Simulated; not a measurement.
# CH8GeSn: single points with varied inputs, part 2 of 2

Gaussian basis; the settings change from run to run.

## 9. B3LYP/x2c-TZVPPall

Set apart from the defaults: finite nuclei, D4 dispersion, high accuracy.

The input, in.yaml:

```yaml
crystal:
  periodic: [false, false, false]
  atoms:
    - {symbol: C, position_ang: [-1.356841, 1.340662, -0.388198]}
    - {symbol: Sn, position_ang: [-0.284713, -0.473703, -0.783752]}
    - {symbol: Ge, position_ang: [1.530798, -0.873299, 1.031793]}
    - {symbol: H, position_ang: [-2.112550, 1.498943, -1.157694]}
    - {symbol: H, position_ang: [-1.845907, 1.277862, 0.583771]}
    - {symbol: H, position_ang: [-0.668131, 2.185363, -0.386233]}
    - {symbol: H, position_ang: [-1.382637, -1.787532, -0.806883]}
    - {symbol: H, position_ang: [0.450046, -0.373123, -2.327186]}
    - {symbol: H, position_ang: [0.887774, -0.972479, 2.426768]}
    - {symbol: H, position_ang: [2.311977, -2.172461, 0.771635]}
    - {symbol: H, position_ang: [2.535384, 0.292668, 1.056577]}
basis:
  gaussian: {orbitals: x2c-TZVPPall, nuclear_model: gaussian}
hamiltonian: {xc: {name: B3LYP}, dispersion: d4}
accuracy: high
output: {forces: true}
```

Command:

```console
> dft run in.yaml --threads 4 --pin off --events-out ev --progress --plain --max-ram 10444MiB
```

Log:

```text
Functional definition: B3LYP
  name "B3LYP"
  cite "Stephens, Devlin, Chabalowski & Frisch, J. Phys. Chem. 98, 11623 (1994) doi:10.1021/j100096a001"
  cite "Becke, Phys. Rev. A 38, 3098 (1988) doi:10.1103/PhysRevA.38.3098"
  cite "Lee, Yang & Parr, Phys. Rev. B 37, 785 (1988) doi:10.1103/PhysRevB.37.785"
  cite "Vosko, Wilk & Nusair, Can. J. Phys. 58, 1200 (1980) doi:10.1139/p80-159"
  parameter a0 = 0.2
  parameter ax = 0.72
  parameter ac = 0.81
  exchange = (1 - a0 - ax)*slater_x + ax*b88_x + a0*exact_x
  correlation = (1 - ac)*vwn_rpa_c + ac*lyp_c
4473 factors; integrals over basis functions are off by at most 2.2e-8 eV
mean field evaluation 1: about -226347.0603 eV, gradient 5.8e1 eV
mean field evaluation 2: about -226339.8880 eV, gradient 7.3e1 eV
mean field evaluation 4: about -226354.3575 eV, gradient 3.0e0 eV
mean field evaluation 8: about -226354.4003 eV, gradient 2.0e-1 eV
mean field evaluation 16: about -226354.4003 eV, gradient 4.0e-5 eV
mean field -226354.40029142 eV, -8318.3707821864 hartree, gradient 3.8e-8 eV, S^2 0.000000; 0 other end points of the search recorded, 0 dependent functions left out
the calculation of the forces begins
reference -226354.40034232 eV, -8318.3707840572 hartree; 48, 48 occupied and 203, 203 virtual orbitals, 4473 factors
Total energy: -226354.74116196 eV, -8318.3833089479 hartree
Relativity: scalar
Atom 0 at    -1.356841     1.340662    -0.388198 Å, force    -0.159659     0.269465     0.058554 eV/Å
Atom 1 at    -0.284713    -0.473703    -0.783752 Å, force     0.069425    -0.155817    -0.061389 eV/Å
Atom 2 at     1.530798    -0.873299     1.031793 Å, force     0.104800    -0.024067     0.103707 eV/Å
Atom 3 at    -2.112550     1.498943    -1.157694 Å, force     0.042462     0.000089     0.051752 eV/Å
Atom 4 at    -1.845907     1.277862     0.583771 Å, force     0.025855     0.014282    -0.060807 eV/Å
Atom 5 at    -0.668131     2.185363    -0.386233 Å, force    -0.050680    -0.044533     0.001936 eV/Å
Atom 6 at    -1.382637    -1.787532    -0.806883 Å, force    -0.059232    -0.068633    -0.002241 eV/Å
Atom 7 at     0.450046    -0.373123    -2.327186 Å, force     0.037281     0.005877    -0.082360 eV/Å
Atom 8 at     0.887774    -0.972479     2.426768 Å, force     0.049298     0.001740    -0.055552 eV/Å
Atom 9 at     2.311977    -2.172461     0.771635 Å, force    -0.024175     0.065184     0.030951 eV/Å
Atom 10 at     2.535384     0.292668     1.056577 Å, force    -0.035376    -0.063588     0.015449 eV/Å
Dipole moment:    -0.105915     0.138409     0.001333 e Å
```

Wall time 9.5 s (4 threads of AMD EPYC 9R45, shared host); peak memory 2 GiB.

Largest force 0.319 eV/Å, dipole 0.84 D.

## 10. B2GP-PLYP/def2-SVP

This run has density fitting with def2-universal-jkfit.

in.yaml, as its differences from that of step 9:

```diff
@@ -15,5 +15,4 @@
 basis:
-  gaussian: {orbitals: x2c-TZVPPall, nuclear_model: gaussian}
-hamiltonian: {xc: {name: B3LYP}, dispersion: d4}
-accuracy: high
+  gaussian: {orbitals: def2-SVP, fitting: {mean_field: def2-universal-jkfit}}
+hamiltonian: {xc: {name: B2GP-PLYP}}
 output: {forces: true}
```

Same command.

Log:

```text
Functional definition: B2GP-PLYP
  name "B2GP-PLYP"
  cite "Karton, Tarnopolsky, Lamère, Schatz & Martin, J. Phys. Chem. A 112, 12868 (2008) doi:10.1021/jp801805p"
  cite "Becke, Phys. Rev. A 38, 3098 (1988) doi:10.1103/PhysRevA.38.3098"
  cite "Lee, Yang & Parr, Phys. Rev. B 37, 785 (1988) doi:10.1103/PhysRevB.37.785"
  parameter a = 0.65
  parameter c = 0.36
  exchange = (1 - a)*b88_x + a*exact_x
  correlation = (1 - c)*lyp_c + c*(mp2_os + mp2_ss)
703 factors; integrals over basis functions are off by at most 3.6e-1 eV
mean field evaluation 1: about -63475.1591 eV, gradient 3.0e1 eV
mean field evaluation 2: about -63475.1591 eV, gradient 3.0e1 eV
mean field evaluation 4: about -63477.4607 eV, gradient 1.5e0 eV
mean field evaluation 8: about -63477.4698 eV, gradient 2.9e-2 eV
mean field evaluation 16: about -63477.4698 eV, gradient 2.1e-6 eV
mean field -63477.46976124 eV, -2332.7539871513 hartree, gradient 2.1e-6 eV, S^2 0.000000; 0 other end points of the search recorded, 0 dependent functions left out
14 core orbitals not correlated: weight in the atoms' cores, before any rotation towards them, 1.000 or more for the frozen orbitals, at most 0.000 for the correlated occupied ones
reference -63477.46990768 eV, -2332.7539925328 hartree; 20, 20 occupied and 78, 78 virtual orbitals, 703 factors
second order -15.95254606 eV of doubles, -0.00000000 eV of singles
the calculation of the forces begins
Total energy: -63483.21282426 eV, -2332.9650408244 hartree
Atom 0 at    -1.356841     1.340662    -0.388198 Å, force     0.002045    -0.013129    -0.009558 eV/Å
Atom 1 at    -0.284713    -0.473703    -0.783752 Å, force     0.034154    -0.182801    -0.128992 eV/Å
Atom 2 at     1.530798    -0.873299     1.031793 Å, force     0.153942    -0.040180     0.147916 eV/Å
Atom 3 at    -2.112550     1.498943    -1.157694 Å, force    -0.159981     0.052121    -0.145303 eV/Å
Atom 4 at    -1.845907     1.277862     0.583771 Å, force    -0.109703     0.009741     0.194920 eV/Å
Atom 5 at    -0.668131     2.185363    -0.386233 Å, force     0.121537     0.188111     0.004136 eV/Å
Atom 6 at    -1.382637    -1.787532    -0.806883 Å, force    -0.010017    -0.017523    -0.002648 eV/Å
Atom 7 at     0.450046    -0.373123    -2.327186 Å, force     0.008554    -0.003170    -0.018121 eV/Å
Atom 8 at     0.887774    -0.972479     2.426768 Å, force     0.044206     0.003614    -0.071647 eV/Å
Atom 9 at     2.311977    -2.172461     0.771635 Å, force    -0.035739     0.071472     0.022821 eV/Å
Atom 10 at     2.535384     0.292668     1.056577 Å, force    -0.048998    -0.068258     0.006477 eV/Å
Dipole moment:    -0.102266     0.134432     0.002033 e Å
```

Wall time 1.2 s (4 threads of AMD EPYC 9R45, shared host).

Largest force 0.226 eV/Å, dipole 0.81 D.

## 11. All runs side by side

```
               level  charge  multiplicity  geometry  functions  energy (eV)    time
       B2PLYP/STO-3G       1             2    shaken         58  -219312.113  0.65 s
   B2PLYP/def2-TZVPP       0             3   relaxed        241   -63494.429    28 s
   SPW92/def2-mTZVPP       0             1   relaxed        131   -63410.017     2 s
        HSE06/STO-3G       0             1    shaken         58  -219329.093   1.2 s
  revPBE0/def2-TZVPP       0             1    scaled        241   -63506.711   7.5 s
  revPBE0/def2-TZVPP       1             2   relaxed        241   -63505.360    17 s
r2SCAN0/ANO-RCC-VTZP       0             1   relaxed        253  -226348.762     9 s
  B3LYP/x2c-TZVPPall       0             1   relaxed        251  -226354.741   9.5 s
  B2GP-PLYP/def2-SVP       0             1   relaxed        112   -63483.213   1.2 s
```

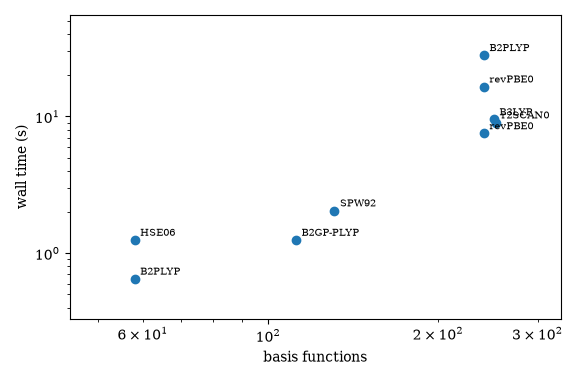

Wall time against the number of basis functions (shared host).

## 12. Summary of results

This closing draws on all 2 parts.

| quantity | value |
| --- | --- |
| runs | 9 |
| quickest | B2PLYP/STO-3G, 0.65 s |
| slowest | B2PLYP/def2-TZVPP, 28 s |
| spread of total energies, same state and geometry | 162944.7 eV |
| dipole, same state and geometry | 0.71 to 0.84 D |

**Reading.** B2PLYP/def2-TZVPP took 43 times as long as B2PLYP/STO-3G. The jobs differ in tasks and options as well as level. The totals spread over 162945 eV; they can't be compared across methods or bases. Some of these runs are scalar-relativistic and others not, which shifts the totals of all-electron atoms past neon by several eV an atom and more; core potentials, where a basis has them, take the core out of the total altogether. At the PBE0-D4/def2-TZVP geometry and in the same state, the sound runs without point charges leave forces up to 0.38 eV/Å (SPW92/def2-mTZVPP), against 9.9 eV/Å where the atoms were moved. At that geometry and state the dipole changes by 18 % between the lowest and highest value.
